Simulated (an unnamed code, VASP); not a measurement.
# BAsO4: VASP beside the unnamed code

One calculation is typed for both programs; each brings its own data sets and cutoff. How far apart do they land?

Calculated with the unnamed code; plane waves, with VASP 6.6.1 beside it; single point at LDA.

The database entry behind the starting cell is an old determination (1934), so it need not match the best structure at ambient conditions.

### Step 1. Set-up

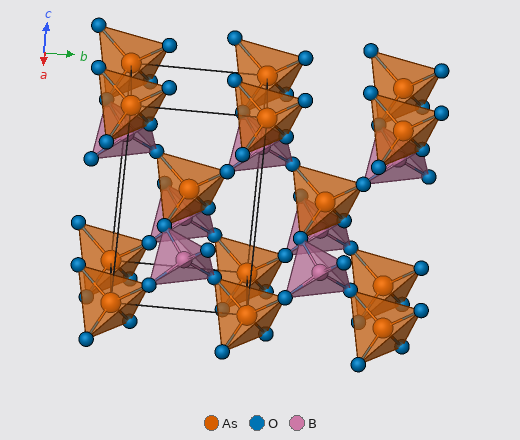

The cell as given, slightly off an axis (arsenic orange, oxygen blue, boron pink). 1×2×1 cells are drawn. This picture shows the conventional cell, with its axes. Some periodic images of atoms are drawn too.

### Step 2. The unnamed code: single point, LDA

The unnamed code runs on its default PAW (the set named soft_2) files.

With cell and atoms fixed, the geometry can't cause a difference; cores, projectors, grids and the points listed under the comparison can.

The input, input.yaml:

```yaml
crystal:
  lattice:
    - [-2.229, 2.229, 3.398]
    - [2.229, -2.229, 3.398]
    - [2.229, 2.229, -3.398]
  atoms:
    - { symbol: As, position: [0.0, 0.0, 0.0] }
    - { symbol: O, position: [0.02, 0.6, 0.9] }
    - { symbol: O, position: [0.88, 0.98, 0.58] }
    - { symbol: O, position: [0.7, 0.12, 0.1] }
    - { symbol: O, position: [0.4, 0.3, 0.42] }
    - { symbol: B, position: [0.75, 0.25, 0.5] }
hamiltonian:
  xc: lda
  pseudopotentials: { kind: paw }
kpoints:
  mp_grid: { grid: [6, 6, 6] }
scf:
  occupations: { method: gaussian, width: 0.01 }
  n_extra_bands: 5
output:
  forces: true
  stress: true
  eigenvalues: true
```

Launch:

```sh
> dft run input.yaml --threads 4 --pin off --max-ram 9216MiB --backend cpu --events-out ev --progress --plain --runs-dir out
```

Numbers of over 12 decimals in the logs are rounded to 6 here.

Log:

```text
scf.n_extra_bands = 5 over 21 filled bands (N_el = 42.0): the run solves 26 bands
Engine: dft, aarch64-unknown-linux-gnu
Pseudopotentials: kind: paw
Pseudopotential: As, paw, valence charge 15, recommended cutoff 420 eV (normal), As.paw
Pseudopotential: O, paw, valence charge 6, recommended cutoff 420 eV (normal), O.paw
Pseudopotential: B, paw, valence charge 3, recommended cutoff 420 eV (normal), B.paw
Functional definition: SPW92
  exchange = slater_x
  correlation = pw_c
Crystal: 6 atoms, lattice volume = 67.531 Å³
Basis set: ecut = 420 eV, 1323 PW (Γ)
Bands: 26, of which v1, the nominal top of the filled ones, is band 21 counted from 1 (20 counted from 0)
Symmetry: 4 space group operations
Space group: I-4 (ITA 82), of the structure as read, at distance tolerance 4.1e-5 Å
k-points: 36 of 216 (time reversal used)
Non-local potential: As, projectors of the file, l = 0: 2, l = 1: 2, l = 2: 3, l = 3: 1
Non-local potential: O, projectors of the file, l = 0: 2, l = 1: 2, l = 2: 1
Non-local potential: B, projectors of the file, l = 0: 2, l = 1: 2, l = 2: 1
PAW form: soft (Blöchl's): semilocal exchange-correlation on the pseudo side does not see the compensation charge
PAW frozen core: As, regenerated for the run's functional, and the local potential with it (the file was generated under x = pbe(κ = 0.804, μ = 0.219515), c = pbe(β = 0.066725))
PAW frozen core: O, regenerated for the run's functional, and the local potential with it (the file was generated under x = pbe(κ = 0.804, μ = 0.219515), c = pbe(β = 0.066725))
PAW frozen core: B, regenerated for the run's functional, and the local potential with it (the file was generated under x = pbe(κ = 0.804, μ = 0.219515), c = pbe(β = 0.066725))
PAW one-centre angular grid: As, 590 points (default); XC on 64 Gauss nodes
PAW one-centre angular grid: O, 110 points (default); XC on 64 Gauss nodes
PAW one-centre angular grid: B, 110 points (default); XC on 64 Gauss nodes
Initial density: superposition of atomic densities (neutral atoms: chi_scale 0, normalization atom), corrected by the library's trained network
Initial wavefunctions: pseudopotential atomic-orbital guess
Functional: x = slater, c = lda
SCF iter   1: F=—  HF=-7144.581387 eV  |F-HF|=—  |Δ(HF+E_count)|=         —  Δρ=1.41e-2  dr2=1.15e-1  ethr=1.77e-3  ⟨swp⟩=6.2  Hψ=4487  notcnv=0
preconditioner: auto → none  [insulator: Δε(μ)=4.923 eV  Ē_g=15.798 eV  σ=0.010 eV  W_gap=1.00  n_scr=14 (ndim 8)  ℏωp=25.6 eV  f_vac=0.160  D(μ)=0.00/eV (n_scr^D=0)  ε∞_Penn≈3.6]
SCF iter   2: F=—  HF=-7144.552369 eV  |F-HF|=—  |Δ(HF+E_count)|=   2.90e-2  Δρ=6.51e-3  dr2=1.52e-2  ethr=2.73e-4  ⟨swp⟩=2.5  Hψ=1878  notcnv=0  defer=36
SCF iter   3: F=—  HF=-7144.547043 eV  |F-HF|=—  |Δ(HF+E_count)|=   5.33e-3  Δρ=1.59e-3  dr2=7.23e-4  ethr=3.61e-5  ⟨swp⟩=2.1  Hψ=1542  notcnv=0  defer=36
SCF iter   4: F=—  HF=-7144.546813 eV  |F-HF|=—  |Δ(HF+E_count)|=   2.30e-4  Δρ=3.04e-4  dr2=4.01e-5  ethr=1.72e-6  ⟨swp⟩=3.0  Hψ=1573  notcnv=0  defer=36
SCF iter   5: F=—  HF=-7144.546798 eV  |F-HF|=—  |Δ(HF+E_count)|=   1.56e-5  Δρ=4.70e-5  dr2=9.12e-7  ethr=9.54e-8  ⟨swp⟩=2.0  Hψ=1650  notcnv=0  defer=36
SCF iter   6: F=-7144.546797 eV  HF=-7144.546797 eV  |F-HF|=4.22e-9  |Δ(HF+E_count)|=   1.86e-7  Δρ=1.65e-5  dr2=5.42e-8  ethr=2.38e-10  ⟨swp⟩=10.0  Hψ=4375  notcnv=0
SCF 1 converged in 6 iterations: F = -7144.546797 eV  dr2 = 5.42e-8
  greatest PAW one-centre occupation: 1.000 electrons in one spin orbital (limit 2), on the As atom at site 0 (counted from 0), in its partial waves of l = 2
SCF converged after 6 iterations
Free energy (F): -7144.546797 eV
Harris-Foulkes:  -7144.546797 eV  (|F-HF|=4.22e-9)
Internal energy: -7144.546797 eV  (E = F + TS)
E sigma→0 (E₀):  -7144.546797 eV
Fermi energy:    6.008660 eV
--- Per-component energies (eV) ---
  E_band       = -432.362128
  E_kinetic    = 853.653100
  E_local      = -4107.342316  (includes V_loc(G=0)·N_el)
  E_nonlocal   = -445.533954
  E_hartree    = 1845.969623
  E_xc         = -397.404933
  E_vxc        = -486.427555  (∫ρ·V_xc dr)
  E_paw        = -2424.897751  (= ΣΔE_a)
  E_vpaw       = 61.333633  (= ΣTr[D̂ρ^β])
  E_aug_tail   = 0.010215  (compensation charges beyond the density's cutoff)
  E_ewald      = -2471.509531
  E_core_change = 2.508750  (= ΣΔE_core)
  E_smearing   = -0.000000  (= −TS)
  E_closure    = -0.000000  (closes the sum)
  Σ components = -7144.546797   (vs F -7144.546797, Δ=0.00e0)
--- Forces (eV/Å), atoms counted from 1 ---
  atom   1  As     0.00000000    -0.00000000     0.00000000
  atom   2  O     -1.58381304    -0.02875990    -0.42645262
  atom   3  O      0.02875990    -1.58381304     0.42645262
  atom   4  O      1.58381304     0.02875990    -0.42645262
  atom   5  O     -0.02875990     1.58381304     0.42645262
  atom   6  B     -0.00000000     0.00000000     0.00000000
  max |Σ_I F_I| component: 9.02e-17 eV/Å
--- Stress (GPa, compression-positive) ---
        0.096040       0.000008       0.000000
       -0.000008       0.096040      -0.000000
        0.000000      -0.000000       1.548193
  P = ⅓ Tr σ = 0.5801 GPa (5.801 kbar)
--- Band table (eV; the first three rows and the last of 36) ---
  k-point 0: bands = [... 17 lower, 2.5481, 2.9510, 3.0415, 3.0415, 8.5308, 11.4438, 13.3184, 13.3184, ... 1 higher]
  k-point 1: bands = [... 17 lower, 2.5046, 2.7161, 2.9926, 3.1283, 9.0652, 11.7369, 12.7391, 13.3439, ... 1 higher]
  k-point 2: bands = [... 17 lower, 2.5246, 2.8153, 3.0843, 3.2919, 9.7694, 12.1373, 12.3851, 13.4720, ... 1 higher]
  k-point 35: bands = [... 17 lower, 1.4373, 1.6859, 3.4190, 3.4190, 10.6309, 11.6675, 11.6675, 12.5724, ... 1 higher]
```

Run time: 1.5 s. Hardware: 4 threads of Arm Neoverse V2, shared host; peak memory 0.4 GiB.

The run ends at a pressure of 0.58 GPa, with forces up to 1.6 eV/Å.

### Step 3. VASP: single point, LDA

The same cell, functional (in two slightly different forms), mesh and smearing now go to VASP, with its own data sets and cutoff.

Lines of VASP's logs that name or quote its potential files are left out.

The input, INCAR:

```
SYSTEM = BAsO4
PREC = Accurate
ENCUT = 520
EDIFF = 1E-07
NELM = 100
ISMEAR = 0
SIGMA = 0.01
LREAL = .FALSE.
ALGO = Normal
GGA = CA
NBANDS = 22
LORBIT = 11
LWAVE = .FALSE.
LCHARG = .FALSE.
KPAR = 2
```

The input, POSCAR:

```
BAsO4
1.0
   -2.2290000000      2.2290000000      3.3980000000
    2.2290000000     -2.2290000000      3.3980000000
    2.2290000000      2.2290000000     -3.3980000000
As O B
1 4 1
Direct
    0.0000000000      0.0000000000      0.0000000000
    0.0200000000      0.6000000000      0.9000000000
    0.8800000000      0.9800000000      0.5800000000
    0.7000000000      0.1200000000      0.1000000000
    0.4000000000      0.3000000000      0.4200000000
    0.7500000000      0.2500000000      0.5000000000
```

The input, KPOINTS:

```
Automatic mesh
0
Gamma
6 6 6
0 0 0
```

Potentials, in the order of the species: As, O and B (PBE family, release 64).

Launch:

```sh
> mpirun -np 2 vasp_std
```

Log:

```text
[banner, memory and clock lines left out]
running    2 mpi-ranks, on    1 nodes
 distrk:  each k-point on    1 cores,    2 groups
 distr:  one band on    1 cores,    1 groups

 POSCAR found type information on POSCAR AsO B
 POSCAR found :  3 types and       6 ions
|                                                                             |
|               ----> ADVICE to this user running VASP <----                  |
|                                                                             |
|     You enforced a specific xc type in the INCAR file but a different       |
|     [... a line on the potential file left out ...]
|     I HOPE YOU KNOW WHAT YOU ARE DOING!                                     |
|                                                                             |

 LDA part: xc-table for (Slater(with rela. corr.)+CA(PZ))
 , standard interpolation
 POSCAR, INCAR and KPOINTS ok, starting setup
 FFT: planning ... GRIDC
 FFT: planning ... GRID_SOFT
 FFT: planning ... GRID
 WAVECAR not read
 entering main loop
       N       E                     dE             d eps       ncg     rms          rms(c)
DAV:   1     0.177522544063E+03    0.17752E+03   -0.17684E+04  1584   0.138E+03
DAV:   2    -0.403149108239E+02   -0.21784E+03   -0.20854E+03  2144   0.306E+02
DAV:   3    -0.506332783533E+02   -0.10318E+02   -0.10264E+02  2004   0.698E+01
DAV:   4    -0.507319663565E+02   -0.98688E-01   -0.98646E-01  1926   0.759E+00
DAV:   5    -0.507333402920E+02   -0.13739E-02   -0.13738E-02  1992   0.880E-01    0.156E+01
DAV:   6    -0.458401315633E+02    0.48932E+01   -0.15327E+01  1968   0.273E+01    0.595E+00
DAV:   7    -0.457275720363E+02    0.11256E+00   -0.72913E-01  2016   0.575E+00    0.308E+00
DAV:   8    -0.456541494076E+02    0.73423E-01   -0.87216E-02  1968   0.244E+00    0.400E-01
DAV:   9    -0.456511279980E+02    0.30214E-02   -0.14656E-02  1986   0.827E-01    0.171E-01
DAV:  10    -0.456509821724E+02    0.14583E-03   -0.84313E-04  1968   0.238E-01    0.853E-02
DAV:  11    -0.456509864947E+02   -0.43223E-05   -0.11716E-04  1902   0.782E-02    0.319E-02
DAV:  12    -0.456509896373E+02   -0.31425E-05   -0.13065E-05  1992   0.257E-02    0.397E-03
DAV:  13    -0.456509897480E+02   -0.11074E-06   -0.31602E-07  1762   0.467E-03    0.133E-03
DAV:  14    -0.456509897701E+02   -0.22088E-07   -0.78584E-08  1284   0.245E-03
   1 F= -.45650990E+02 E0= -.45650990E+02  d E =-.183391E-58
```

From OUTCAR (step 3):

```text
ion  position               nearest neighbor table
   1  0.000  0.000  0.000-   4 1.66   2 1.66   5 1.66   3 1.66
   2  0.020  0.600  0.900-   6 1.49   1 1.66
   3  0.880  0.980  0.580-   6 1.49   1 1.66
   4  0.700  0.120  0.100-   6 1.49   1 1.66
   5  0.400  0.300  0.420-   6 1.49   1 1.66
   6  0.750  0.250  0.500-   4 1.49   2 1.49   5 1.49   3 1.49

  LATTYP: Found a body centered tetragonal cell.
 ALAT       =     4.4580000000
 C/A-ratio  =     1.5244504262

 Subroutine GETGRP returns: Found  4 space group operations
 (whereof  4 operations were pure point group operations)

The static configuration has the point symmetry S_4 .

 Found     36 irreducible k-points:

   k-points           NKPTS =     36   k-points in BZ     NKDIM =     36   number of bands    NBANDS=     22

   dimension x,y,z NGX =    36 NGY =   36 NGZ =   36
   dimension x,y,z NGXF=    72 NGYF=   72 NGZF=   72

   ENCUT  =  520.0 eV  38.22 Ry    6.18 a.u.   8.62  8.62  8.62*2*pi/ulx,y,z

   NELECT =      32.0000    total number of electrons

 k-points in reciprocal lattice and weights: Automatic mesh
   0.00000000  0.00000000  0.00000000       0.005
   0.16666667  0.00000000  0.00000000       0.037
   0.33333333 -0.00000000  0.00000000       0.037
   0.50000000 -0.00000000  0.00000000       0.019
   0.16666667  0.16666667  0.00000000       0.037
   0.33333333  0.16666667  0.00000000       0.037
  -0.16666667 -0.33333333 -0.00000000       0.037
   0.50000000  0.16666667  0.00000000       0.037
  -0.16666667  0.50000000  0.00000000       0.037
[...]
-0.33333333 -0.33333333  0.33333333       0.009
   0.50000000  0.50000000  0.50000000       0.005

 average (electrostatic) potential at core
       1 -53.8431       2 -73.2049       3 -73.2049       4 -73.2049       5 -73.2049
       6 -31.3087

 E-fermi :   0.2429

 k-point     1 :       0.0000    0.0000    0.0000
  band No.  band energies     occupation
    ...
     12      -0.8204      2.00000
     13      -0.8204      2.00000
     14      -0.4196      2.00000
     15      -0.3142      2.00000
     16      -0.3142      2.00000
     17       5.1553      0.00000
     18       8.0417      0.00000
     19       9.9350      0.00000
     20       9.9350      0.00000
     21      10.5193      0.00000
    ...

 k-point     2 :       0.1667    0.0000    0.0000
  band No.  band energies     occupation
    ...
     12      -1.1701      2.00000
     13      -0.8053      2.00000
     14      -0.5939      2.00000
     15      -0.3802      2.00000
     16      -0.2185      2.00000
     17       5.5758      0.00000
     18       8.2883      0.00000
     19       9.5108      0.00000
     20       9.7735      0.00000
     21      10.7553      0.00000
    ...

 k-point     3 :       0.3333   -0.0000    0.0000
  band No.  band energies     occupation
    ...
     12      -1.4058      2.00000
     13      -0.9450      2.00000
     14      -0.6553      2.00000
     15      -0.3879      2.00000
     16       0.0190      2.00000
     17       6.2101      0.00000
     18       8.6522      0.00000
     19       9.1903      0.00000
     20       9.6454      0.00000
     21      11.0446      0.00000
    ...

  Total        1.5390310      1.5390310      2.1227095      0.0000000      0.0000000     -0.0000000
  in kB       36.5135818     36.5135818     50.3613827      0.0000000      0.0000000     -0.0000000
  external PRESSURE =      41.1295154 kB  Pullay stress =       0.0000000 kB

  energy-cutoff  :      520.00
  volume of cell :       67.53
      direct lattice vectors                 reciprocal lattice vectors
    -2.229000000  2.229000000  3.398000000     0.000000000  0.224315837  0.147145380
     2.229000000 -2.229000000  3.398000000     0.224315837  0.000000000  0.147145380
     2.229000000  2.229000000 -3.398000000     0.224315837  0.224315837  0.000000000

 POSITION                                       TOTAL-FORCE (eV/Angst)
 -----------------------------------------------------------------------------------
      0.00000      0.00000      0.00000         0.000000     -0.000000     -0.000000
      3.29892      0.71328     -0.95144        -1.946312      0.239799     -0.721146
      1.51572      1.06992      4.34944        -0.239799     -1.946312      0.721146
     -1.06992      1.51572      2.44656         1.946312     -0.239799     -0.721146
      0.71328      1.15908      0.95144         0.239799      1.946312      0.721146
      0.00000      2.22900      1.69900         0.000000     -0.000000     -0.000000
 -----------------------------------------------------------------------------------
    total drift:                               -0.000002     -0.000000     -0.000001

  FREE ENERGIE OF THE ION-ELECTRON SYSTEM (eV)
  ---------------------------------------------------
  free  energy   TOTEN  =       -45.6509897701 eV

  energy  without entropy=      -45.6509897701  energy(sigma->0) =      -45.65098977

 total charge
# of ion       s       p       d       tot
------------------------------------------
    1        1.085   1.547   0.491   3.123
    2        1.554   3.578   0.000   5.132
    3        1.554   3.578   0.000   5.132
    4        1.554   3.578   0.000   5.132
    5        1.554   3.578   0.000   5.132
    6        0.630   1.276   0.000   1.906
--------------------------------------------------
tot          7.930  17.138   0.491  25.559

[... 3 further parts left out ...]
```

The run ends at a pressure of 4.11 GPa, with forces up to 2.1 eV/Å.

### Step 4. Differences

Known differences besides the PAW data sets themselves: the two LDA forms differ slightly; the data sets hold 42 valence electrons in the unnamed code (default PAW (the set named soft_2) files) and 32 in VASP; the cutoff is 420 eV in the unnamed code and 520 eV in VASP; the unnamed code makes its cores anew for this functional, VASP keeps those of its PBE data sets. Total energies have different zeros and are not compared.

The two programs side by side:

```
              quantity  unnamed  VASP  difference
        pressure (GPa)    0.58   4.11       -3.53
gap on the k mesh (eV)   5.044  5.025      +0.020
```

Forces (eV/Å; atoms numbered as in POSCAR):

```
atom         unnamed x, y, z           VASP x, y, z
 As1     0.000, 0.000, 0.000    0.000, 0.000, 0.000
  O2  -1.584, -0.029, -0.426  -1.946, 0.240, -0.721
  O3    0.029, -1.584, 0.426  -0.240, -1.946, 0.721
  O4    1.584, 0.029, -0.426  1.946, -0.240, -0.721
  O5    -0.029, 1.584, 0.426    0.240, 1.946, 0.721
  B6     0.000, 0.000, 0.000    0.000, 0.000, 0.000
```

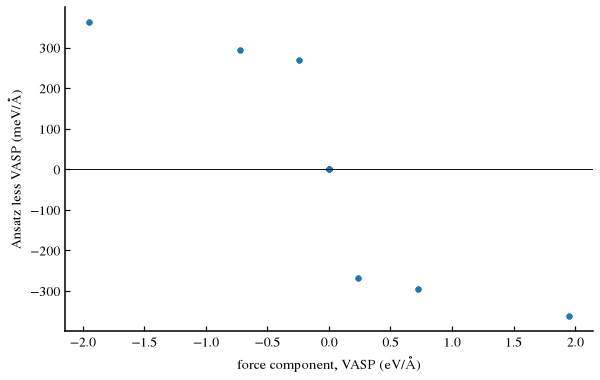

Difference of the force components against their size.

The forces differ by 254 meV/Å r.m.s., which is 25.8 % of the r.m.s. force of 0.98 eV/Å (both taken over all components). The unnamed code's pressure holds a Pulay correction of 1.03 GPa; VASP's holds none.

### Step 5. Further runs

The difference is large enough to ask for its cause, so further runs change the set-up of one program at a time, as the table lists.

```
                                                           run  r.m.s. force difference (% of the r.m.s. force)
                                                      as above                                               26
cores kept as stored, as VASP does, whose cores stay as stored                                               24
                      unnamed's larger PAW set (cutoff 900 eV)                                               24
                   norm-conserving potentials (cutoff 1143 eV)                                               28
```

Wall times of the further runs, in the table's order: the unnamed code 1.5 s, the unnamed code 4.4 s and the unnamed code 4.7 s, on 4 threads of Arm Neoverse V2, shared host.

### Step 6. Results

| Property | Result |
| --- | --- |
| r.m.s. force difference (single point, LDA) | 26 % of the r.m.s. force |
| difference in pressure (single point, LDA) | -3.5 GPa |

What this shows: The r.m.s. force difference is 26 % of the r.m.s. force (single point, LDA), beyond the 3 % picked in this series as the mark of a large difference. Also far apart in the single point, LDA pair: the difference in pressure, -3.5 GPa. For single point, LDA: no further run halves the r.m.s. force difference; only the unnamed code's side was varied, and the unnamed code's runs with other potentials lie closer to each other than to VASP, which for this quantity points to VASP's side; this was not tested here. 1 further run on this material is not shown. Differences of this kind measure data sets and numerical settings, not the functional's error against experiment.

[Lines on the potential files, build, host, timing and source positions are cut from VASP's logs without a mark.]

[Logs are printed without paths, hosts, clocks, repeated set-up lines and the standing remarks that a program may print on its own settings, such as how far it seeks lower states.]

[Hosts, paths, dates, database ids (printed as entryN), source tags and the programs' standing remarks are cut or masked in the printed files.]
